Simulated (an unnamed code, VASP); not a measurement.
## Cross-check of GaP between VASP and the unnamed code

One calculation is typed for both programs; each brings its own data sets and cutoff. How far apart do they land?

Method: plane waves, with VASP 6.6.1 beside it; zone-centre phonons at r2SCAN, in the unnamed code.

### 1. Starting point

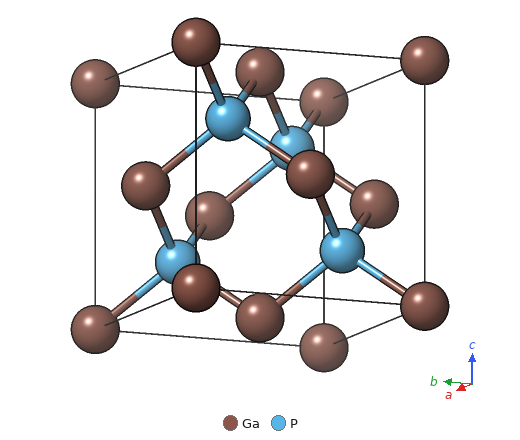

The starting structure, seen from a free direction (gallium brown, phosphorus blue). This picture shows the conventional cell, with its axes. Bonds to atoms that aren't drawn are left out. Some periodic images of atoms are drawn too.

### 2. The unnamed code: zone-centre phonons, r2SCAN

The unnamed code runs on its default PAW (the set named soft_2) files.

Second derivatives magnify differences that forces hide, and they need a tight electronic threshold.

input.yaml reads:

```yaml
crystal:
  lattice:
    - [0.0, 2.7241970356, 2.7241970356]
    - [2.7241970356, 0.0, 2.7241970356]
    - [2.7241970356, 2.7241970356, 0.0]
  atoms:
    - { symbol: Ga, position: [0.0, 0.0, 0.0] }
    - { symbol: P, position: [0.75, 0.75, 0.75] }
hamiltonian:
  xc: r2scan
  pseudopotentials: { kind: paw }
kpoints:
  mp_grid: { grid: [8, 8, 8] }
scf:
  occupations: { method: gaussian, width: 0.03 }
phonons:
  method: dfpt
  qpoints: [[0, 0, 0]]
```

Run with:

```
$ dft run input.yaml --threads 4 --pin off --max-ram 9216MiB --backend cpu --events-out ev --progress --plain --runs-dir out
```

Numbers of over 12 decimals in the logs are rounded to 6 here.

Output:

```text
Engine: dft, aarch64-unknown-linux-gnu
Pseudopotentials: kind: paw
Pseudopotential: Ga, paw, valence charge 13, recommended cutoff 500 eV (meta_gga), Ga.paw
Pseudopotential: P, paw, valence charge 5, recommended cutoff 500 eV (meta_gga), P.paw
Functional definition: r2SCAN
  parameter k0 = 0.174
  parameter k1 = 0.065
  parameter a1 = 4.9479
  exchange = r2scan_x(k0 = k0, k1 = k1, a1 = a1)
  correlation = r2scan_c
Crystal: 2 atoms, lattice volume = 40.434 Å³
Basis set: ecut = 500 eV, 965 PW (Γ), exchange–correlation on 150×150×150 points (125 copies of the dense FFT grid, shifted against one another)
Bands: 13, of which v1, the nominal top of the filled ones, is band 9 counted from 1 (8 counted from 0)
Symmetry: 24 space group operations
k-points: 95 of 512 (irreducible under 4 space group operations, time reversal used)
Non-local potential: Ga, projectors of the file, l = 0: 2, l = 1: 2, l = 2: 3, l = 3: 1
Non-local potential: P, projectors of the file, l = 0: 2, l = 1: 2, l = 2: 2
PAW form: soft (Blöchl's): semilocal exchange-correlation on the pseudo side does not see the compensation charge
PAW frozen core: Ga, regenerated for the run's functional (the file was generated under x = pbe(κ = 0.804, μ = 0.219515), c = pbe(β = 0.066725))
PAW frozen core: P, regenerated for the run's functional (the file was generated under x = pbe(κ = 0.804, μ = 0.219515), c = pbe(β = 0.066725))
PAW one-centre angular grid: Ga, 590 points (default); XC on 160 Gauss nodes
PAW one-centre angular grid: P, 302 points (default); XC on 160 Gauss nodes
Initial density: superposition of atomic densities (neutral atoms: chi_scale 0, normalization atom), corrected by the library's trained network
Initial wavefunctions: pseudopotential atomic-orbital guess
Functional: x = r2scan, c = r2scan; τ floored in thin density (d = 2e-4 eV/Å³)
SCF iter   1: F=—  HF=-4550.473595 eV  |F-HF|=—  |Δ(HF+E_count)|=         —  Δρ=8.76e-3  dr2=1.84e-2  dr2_τ=7.40e-3  ethr=1.77e-3  ⟨swp⟩=6.1  Hψ=8287  notcnv=0
preconditioner: auto → none  [insulator: Δε(μ)=1.826 eV  Ē_g=16.407 eV  σ=0.030 eV  W_gap=1.00  n_scr=14 (ndim 8)  ℏωp=24.8 eV  f_vac=0.013  D(μ)=0.00/eV (n_scr^D=0)  ε∞_Penn≈3.3]
SCF iter   2: F=—  HF=-4550.484146 eV  |F-HF|=—  |Δ(HF+E_count)|=   1.06e-2  Δρ=2.32e-3  dr2=3.08e-3  dr2_τ=9.72e-5  ethr=1.02e-4  ⟨swp⟩=3.0  Hψ=3515  notcnv=0
SCF iter   3: F=—  HF=-4550.482614 eV  |F-HF|=—  |Δ(HF+E_count)|=   1.53e-3  Δρ=1.72e-3  dr2=5.12e-4  dr2_τ=7.41e-6  ethr=1.71e-5  ⟨swp⟩=2.0  Hψ=2470  notcnv=0
SCF iter   4: F=—  HF=-4550.482845 eV  |F-HF|=—  |Δ(HF+E_count)|=   2.30e-4  Δρ=2.44e-4  dr2=4.17e-5  dr2_τ=5.02e-7  ethr=2.84e-6  ⟨swp⟩=2.9  Hψ=2093  notcnv=0
SCF iter   5: F=—  HF=-4550.482832 eV  |F-HF|=—  |Δ(HF+E_count)|=   1.21e-5  Δρ=8.41e-5  dr2=2.49e-6  dr2_τ=2.93e-8  ethr=2.32e-7  ⟨swp⟩=2.0  Hψ=1529  notcnv=0
SCF iter   6: F=—  HF=-4550.482827 eV  |F-HF|=—  |Δ(HF+E_count)|=   5.37e-6  Δρ=9.77e-6  dr2=3.83e-8  dr2_τ=3.41e-9  ethr=1.38e-8  ⟨swp⟩=2.0  Hψ=2090  notcnv=0
SCF iter   7: F=—  HF=-4550.482831 eV  |F-HF|=—  |Δ(HF+E_count)|=   4.18e-6  Δρ=2.56e-6  dr2=2.24e-9  dr2_τ=4.69e-11  ethr=2.13e-10  ⟨swp⟩=2.0  Hψ=2090  notcnv=0
SCF iter   8: F=—  HF=-4550.482831 eV  |F-HF|=—  |Δ(HF+E_count)|=  9.09e-12  Δρ=2.92e-7  dr2=2.60e-11  dr2_τ=2.66e-13  ethr=1.24e-11  ⟨swp⟩=2.0  Hψ=2079  notcnv=0
SCF iter   9: F=-4550.482831 eV  HF=-4550.482831 eV  |F-HF|=1.82e-12  |Δ(HF+E_count)|=  1.82e-12  Δρ=7.02e-8  dr2=2.39e-12  dr2_τ=1.12e-14  ethr=1.00e-12  ⟨swp⟩=7.3  Hψ=7018  notcnv=0
SCF 1 converged in 9 iterations: F = -4550.482831 eV  dr2 = 2.39e-12
  greatest PAW one-centre occupation: 0.993 electrons in one spin orbital (limit 2), on the Ga atom at site 0 (counted from 0), in its partial waves of l = 2
DFPT response loops at Γ: preconditioner auto → none (the input reference at scf.mixing.eps_inf says where Resta's filter doesn't serve); β = 0.50; Broyden in place of MSR1
SCF converged after 9 iterations
Free energy (F): -4550.482831 eV
Harris-Foulkes:  -4550.482831 eV  (|F-HF|=1.82e-12)
Internal energy: -4550.482831 eV  (E = F + TS)
E sigma→0 (E₀):  -4550.482831 eV
Fermi energy:    7.860631 eV
--- Per-component energies (eV) ---
  E_band       = -67.412246
  E_kinetic    = 185.519674
  E_local      = -2201.922733  (includes V_loc(G=0)·N_el)
  E_nonlocal   = 460.450426
  E_hartree    = 1020.191951
  E_xc         = -121.010373
  E_vxc        = -124.862714  (∫ρ·V_xc dr)
  E_paw        = -2579.815499  (= ΣΔE_a)
  E_vpaw       = -432.997258  (= ΣTr[D̂ρ^β])
  E_aug_tail   = -0.000054  (compensation charges beyond the density's cutoff)
  E_vtau       = 6.016575  (kinetic-family band-sum trace: ∫τ·v_τ [+ j·A + Jᵃ·Aᵃ] dr)
  E_ewald      = -1313.152311
  E_core_change = -0.743912  (= ΣΔE_core)
  E_smearing   = -0.000000  (= −TS)
  E_closure    = 0.000000  (closes the sum)
  Σ components = -4550.482831   (vs F -4550.482831, Δ=0.00e0)
--- Band table (eV; the first three rows and the last of 95) ---
  k-point 0: bands = [... 5 lower, -6.1204, 6.9145, 6.9145, 6.9145, 9.2901, 11.0871, 11.0871, 11.0871]
  k-point 1: bands = [... 5 lower, -5.9064, 5.2899, 6.6750, 6.6750, 9.8145, 11.4539, 11.4539, 11.7767]
  k-point 2: bands = [... 5 lower, -5.3030, 2.9446, 6.2213, 6.2213, 9.4638, 11.9841, 11.9841, 13.8108]
  k-point 94: bands = [... 5 lower, -2.9228, 0.1703, 3.1963, 3.3660, 11.9478, 12.2149, 13.4558, 13.5018]
--- Phonons (Γ-DFPT): 2 representative perturbations + reference, on 95 of 512 k-points (Σ response iterations 11) ---
  k mesh reduced under 4 symmetry operations, with k and −k counted as one. Each operation leaves every solved perturbation unchanged. A smaller set is not considered because the functional reads the kinetic-energy density
  ASR residual: 1.380e-4 → 0.000e0 eV/Å²; symmetrization residual: 1.048e-5 eV/Å²
  ASR residual per site (eV/Å²): 3.24e-6 1.38e-4
  Γ frequencies (cm⁻¹): 0.00 0.00 0.00 360.42 360.42 360.42
  non-analytic LO–TO correction: not included (Born effective charges unavailable; polar crystals: no LO–TO splitting at Γ)
--- Phonons (arbitrary-q DFPT): 1 explicit q-point ---
  q = [0, 0, 0] (of the zone-centre solve; hermiticity 2.05e-6, symmetrization 5.96e-14): -0.00 -0.00 0.00 360.42 360.42 360.42
  sum rule: each row above includes the acoustic sum rule's correction from the zone centre's row sums; it moved no ω² by more than (1.10 cm⁻¹)²
```

Elapsed: 11 s, on 4 threads of Arm Neoverse V2, shared host; peak memory 1.1 GiB.

Reading the cycles: dr2 is the Hartree energy of the density residual (eV), the measure of convergence; HF is the Harris–Foulkes estimate of the energy, which meets the free energy F at convergence.

### 3. VASP: zone-centre phonons, r2SCAN

The same cell, functional, mesh and smearing now go to VASP, with its own data sets and cutoff.

Lines of VASP's logs that name or quote its potential files are left out.

INCAR reads:

```
SYSTEM = GaP
PREC = Accurate
ENCUT = 450
EDIFF = 1E-08
NELM = 100
ISMEAR = 0
SIGMA = 0.03
LREAL = .FALSE.
ALGO = Normal
METAGGA = R2SCAN
LASPH = .TRUE.
LORBIT = 11
LWAVE = .FALSE.
LCHARG = .FALSE.
KPAR = 2
IBRION = 6
NFREE = 2
POTIM = 0.015
NSW = 1
ISIF = 2
```

POSCAR reads:

```
GaP
1.0
    0.0000000000      2.7241970356      2.7241970356
    2.7241970356      0.0000000000      2.7241970356
    2.7241970356      2.7241970356      0.0000000000
Ga P
1 1
Direct
    0.0000000000      0.0000000000      0.0000000000
    0.7500000000      0.7500000000      0.7500000000
```

KPOINTS reads:

```
Automatic mesh
0
Gamma
8 8 8
0 0 0
```

PAW data sets: Ga_d and P (PBE family, release 64).

Run with:

```
$ mpirun -np 2 vasp_std
```

Output:

```text
[banner, memory and clock lines left out]
running    2 mpi-ranks, on    1 nodes
 distrk:  each k-point on    1 cores,    2 groups
 distr:  one band on    1 cores,    1 groups

 POSCAR found type information on POSCAR GaP
 POSCAR found :  2 types and       2 ions
|                                                                             |
|               ----> ADVICE to this user running VASP <----                  |
|                                                                             |
|     You enforced a specific xc type in the INCAR file but a different       |
|     [... a line on the potential file left out ...]
|     I HOPE YOU KNOW WHAT YOU ARE DOING!                                     |
|                                                                             |

 LDA part: xc-table for (None), standard interpolation
 POSCAR, INCAR and KPOINTS ok, starting setup
 FFT: planning ... GRIDC
 FFT: planning ... GRID_SOFT
 FFT: planning ... GRID
 WAVECAR not read
 entering main loop
       N       E                     dE             d eps       ncg     rms          rms(c)
DAV:   1     0.609353948911E+02    0.60935E+02   -0.90675E+03   775   0.187E+03
DAV:   2    -0.180478041532E+02   -0.78983E+02   -0.75765E+02   839   0.312E+02
DAV:   3    -0.236451738199E+02   -0.55974E+01   -0.55743E+01   924   0.738E+01
DAV:   4    -0.237379480296E+02   -0.92774E-01   -0.92729E-01   961   0.104E+01
DAV:   5    -0.237398070354E+02   -0.18590E-02   -0.18590E-02   936   0.121E+00    0.484E+00
DAV:   6    -0.214653508163E+02    0.22745E+01   -0.66240E-01   943   0.177E+01    0.306E+00
DAV:   7    -0.214574219541E+02    0.79289E-02   -0.24091E-01   879   0.455E+00    0.172E+00
DAV:   8    -0.214616381727E+02   -0.42162E-02   -0.88203E-03   874   0.877E-01    0.792E-01
DAV:   9    -0.214619920662E+02   -0.35389E-03   -0.22783E-03   864   0.528E-01    0.756E-02
DAV:  10    -0.214619791454E+02    0.12921E-04   -0.15131E-04   857   0.112E-01    0.380E-02
DAV:  11    -0.214619775795E+02    0.15659E-05   -0.19463E-05   874   0.491E-02    0.593E-03
DAV:  12    -0.214619764085E+02    0.11710E-05   -0.16839E-06   870   0.126E-02    0.235E-03
DAV:  13    -0.214619768636E+02   -0.45518E-06   -0.22875E-07  1002   0.764E-03    0.115E-03
DAV:  14    -0.214619772871E+02   -0.42346E-06   -0.15890E-08   687   0.139E-03    0.740E-04
DAV:  15    -0.214619772891E+02   -0.20532E-08   -0.18029E-08   533   0.339E-03
   1 F= -.21461977E+02 E0= -.21461977E+02  d E =-.805441E-18
[...]
2 F= -.21460849E+02 E0= -.21460849E+02  d E =-.340850E-12
[...]
3 F= -.21460854E+02 E0= -.21460854E+02  d E =-.348036E-12
[...]
4 F= -.21460824E+02 E0= -.21460824E+02  d E =-.361852E-12
 Finite differences progress:
  Degree of freedom:   2/  2
  Displacement:        1/  2
  Total:               3/  4
 bond charge predicted
       N       E                     dE             d eps       ncg     rms          rms(c)
DAV:   1    -0.214581125125E+02    0.27117E-02   -0.30233E-01  2480   0.269E+00    0.185E-01
DAV:   2    -0.214607293358E+02   -0.26168E-02   -0.19779E-02  3245   0.110E+00    0.918E-02
DAV:   3    -0.214607797704E+02   -0.50435E-04   -0.41675E-04  2733   0.227E-01    0.402E-02
DAV:   4    -0.214608174042E+02   -0.37634E-04   -0.12396E-04  3010   0.127E-01    0.121E-02
DAV:   5    -0.214608200584E+02   -0.26542E-05   -0.23507E-05  2615   0.465E-02    0.789E-03
DAV:   6    -0.214608201683E+02   -0.10983E-06   -0.73668E-07  3227   0.850E-03    0.434E-03
DAV:   7    -0.214608202532E+02   -0.84929E-07   -0.28203E-07  2623   0.496E-03    0.302E-03
DAV:   8    -0.214608202535E+02   -0.31059E-09   -0.69365E-08  3040   0.252E-03
   5 F= -.21460820E+02 E0= -.21460820E+02  d E =-.352768E-12
 Finite differences progress:
  Degree of freedom:   2/  2
  Displacement:        2/  2
  Total:               4/  4
```

OUTCAR, selected parts (step 3):

```text
ion  position               nearest neighbor table
   1  0.000  0.000  0.000-   2 2.36   2 2.36   2 2.36   2 2.36
   2  0.750  0.750  0.750-   1 2.36   1 2.36   1 2.36   1 2.36

  LATTYP: Found a face centered cubic cell.
 ALAT       =     5.4483940712

 Subroutine GETGRP returns: Found 24 space group operations
 (whereof 24 operations were pure point group operations)

The static configuration has the point symmetry T_d .

 Found     29 irreducible k-points:

   k-points           NKPTS =     29   k-points in BZ     NKDIM =     29   number of bands    NBANDS=     13

   dimension x,y,z NGX =    28 NGY =   28 NGZ =   28
   dimension x,y,z NGXF=    56 NGYF=   56 NGZF=   56

   ENCUT  =  450.0 eV  33.07 Ry    5.75 a.u.   6.66  6.66  6.66*2*pi/ulx,y,z

   NELECT =      18.0000    total number of electrons

 k-points in reciprocal lattice and weights: Automatic mesh
   0.00000000  0.00000000  0.00000000       0.002
   0.12500000  0.00000000  0.00000000       0.016
   0.25000000  0.00000000  0.00000000       0.016
   0.37500000  0.00000000  0.00000000       0.016
   0.50000000  0.00000000  0.00000000       0.008
   0.12500000  0.12500000  0.00000000       0.012
   0.25000000  0.12500000  0.00000000       0.047
   0.37500000  0.12500000  0.00000000       0.047
   0.50000000  0.12500000  0.00000000       0.047
[...]
-0.37500000  0.50000000  0.12500000       0.023
  -0.25000000  0.50000000  0.25000000       0.012

 average (electrostatic) potential at core
       1 -70.1746       2 -86.4420

 E-fermi :   4.6493

 k-point     1 :       0.0000    0.0000    0.0000
  band No.  band energies     occupation
    ...
      5     -10.4042      2.00000
      6      -8.5567      2.00000
      7       4.4257      2.00000
      8       4.4744      2.00000
      9       4.5208      2.00000
     10       6.8280      0.00000
     11       8.6380      0.00000
     12       8.6638      0.00000
     13       8.6921      0.00000

 k-point     2 :       0.1250    0.0000    0.0000
  band No.  band energies     occupation
    ...
      5     -10.4042      2.00000
      6      -8.3431      2.00000
      7       2.8737      2.00000
      8       4.1903      2.00000
      9       4.2546      2.00000
     10       7.3532      0.00000
     11       9.0103      0.00000
     12       9.0579      0.00000
     13       9.3411      0.00000

 k-point     3 :       0.2500    0.0000    0.0000
  band No.  band energies     occupation
    ...
      5     -10.4028      2.00000
      6      -7.7414      2.00000
      7       0.5302      2.00000
      8       3.7417      2.00000
      9       3.8072      2.00000
     10       7.0032      0.00000
     11       9.5170      0.00000
     12       9.5920      0.00000
     13      11.3696      0.00000

  Total        0.0005584      0.0030657      0.0030657      0.0000000     -0.1122672      0.0000000
  in kB        0.0221270      0.1214762      0.1214762      0.0000000     -4.4485445      0.0000000
  external PRESSURE =       0.0883598 kB  Pullay stress =       0.0000000 kB

  energy-cutoff  :      450.00
  volume of cell :       40.43
      direct lattice vectors                 reciprocal lattice vectors
     0.000000000  2.724197036  2.724197036    -0.183540322  0.183540322  0.183540322
     2.724197036  0.000000000  2.724197036     0.183540322 -0.183540322  0.183540322
     2.724197036  2.724197036  0.000000000     0.183540322  0.183540322 -0.183540322

 POSITION                                       TOTAL-FORCE (eV/Angst)
 -----------------------------------------------------------------------------------
      0.00000      0.00000      0.00000        -0.154628      0.000000      0.000000
      4.07130      4.08630      4.08630         0.154628     -0.000000     -0.000000
 -----------------------------------------------------------------------------------
    total drift:                               -0.001887      0.000006      0.000006

  FREE ENERGIE OF THE ION-ELECTRON SYSTEM (eV)
  ---------------------------------------------------
  free  energy   TOTEN  =       -21.4608202535 eV

  energy  without entropy=      -21.4608202535  energy(sigma->0) =      -21.46082025

 Eigenvectors and eigenvalues of the dynamical matrix
 ----------------------------------------------------

   1 f  =   10.797123 THz    67.840324 2PiTHz  360.153256 cm-1    44.653293 meV
             X         Y         Z           dx          dy          dz
      0.000000  0.000000  0.000000     0.000000    0.550357    0.000000
      4.086296  4.086296  4.086296     0.000000   -0.834930    0.000000

   2 f  =   10.797123 THz    67.840324 2PiTHz  360.153256 cm-1    44.653293 meV
             X         Y         Z           dx          dy          dz
      0.000000  0.000000  0.000000    -0.550357    0.000000    0.000000
      4.086296  4.086296  4.086296     0.834930    0.000000    0.000000

   3 f  =   10.797123 THz    67.840324 2PiTHz  360.153256 cm-1    44.653293 meV
             X         Y         Z           dx          dy          dz
      0.000000  0.000000  0.000000     0.000000    0.000000   -0.550357
      4.086296  4.086296  4.086296     0.000000    0.000000    0.834930

   4 f/i=    0.055143 THz     0.346473 2PiTHz    1.839370 cm-1     0.228053 meV
             X         Y         Z           dx          dy          dz
      0.000000  0.000000  0.000000     0.834930    0.000000    0.000000
      4.086296  4.086296  4.086296     0.550357    0.000000    0.000000

   5 f/i=    0.055143 THz     0.346473 2PiTHz    1.839370 cm-1     0.228053 meV
             X         Y         Z           dx          dy          dz
      0.000000  0.000000  0.000000     0.000000   -0.834930    0.000000
      4.086296  4.086296  4.086296     0.000000   -0.550357    0.000000

   6 f/i=    0.055143 THz     0.346473 2PiTHz    1.839370 cm-1     0.228053 meV
             X         Y         Z           dx          dy          dz
      0.000000  0.000000  0.000000     0.000000    0.000000    0.834930
      4.086296  4.086296  4.086296     0.000000    0.000000    0.550357

 ELASTIC MODULI CONTR FROM IONIC RELAXATION (kBar)
 Direction    XX          YY          ZZ          XY          YZ          ZX
 --------------------------------------------------------------------------------
 XX          -0.0000      0.0000     -0.0000     -0.0000      0.0000     -0.0000
 YY           0.0000     -0.0000     -0.0000     -0.0000     -0.0000     -0.0000
 ZZ          -0.0000     -0.0000     -0.0000      0.0000     -0.0000     -0.0000
 XY          -0.0000     -0.0000      0.0000   -216.2694      0.0000      0.0000
 YZ           0.0000     -0.0000     -0.0000      0.0000   -216.2694      0.0000
 ZX          -0.0000     -0.0000     -0.0000      0.0000      0.0000   -216.2694
 --------------------------------------------------------------------------------

 total charge
# of ion       s       p       d       tot
------------------------------------------
    1        0.831   0.849  10.019  11.699
    2        1.009   1.542   0.000   2.550
--------------------------------------------------
tot          1.839   2.391  10.019  14.249

[... 3 further parts left out ...]
```

CONTCAR:

```
GaP
   1.00000000000000
     0.0000000000000000    2.7241970356000000    2.7241970356000000
     2.7241970356000000    0.0000000000000000    2.7241970356000000
     2.7241970356000000    2.7241970356000000    0.0000000000000000
  Ga              P
     1     1
Direct
     0.0000000000000000    0.0000000000000000    0.0000000000000000
     0.7527531048239129    0.7472468951760869    0.7472468951760868
```

### 4. Differences

Known differences besides the PAW data sets themselves: VASP keeps PBE cores, the unnamed code makes them for the functional; the cutoff is 500 eV in the unnamed code and 450 eV in VASP; VASP uses finite displacements, the unnamed code perturbation theory. Total energies have different zeros and are not compared.

The two programs side by side:

```csv
quantity,unnamed code,VASP,difference
mode 4 to 6 (cm⁻¹),360.4,360.2,+0.07 %
```

### 5. Outcome

```yaml
difference_in_mode_4_to_6_zone_centre_phonons_r2scan: 0.074 %
```

In words: The difference in mode 4 to 6 is 0.074 % (zone-centre phonons, r2SCAN), within the 3 % picked in this series as the mark of a large difference. Differences of this kind measure data sets and numerical settings, not the functional's error against experiment.

[Lines on the potential files, build, host, timing and source positions are cut from VASP's logs without a mark.]

[Logs are printed without paths, hosts, clocks, repeated set-up lines and the standing remarks that a program may print on its own settings, such as how far it seeks lower states.]

[Hosts, paths, dates, database ids (printed as entryN), source tags and the programs' standing remarks are cut or masked in the printed files.]
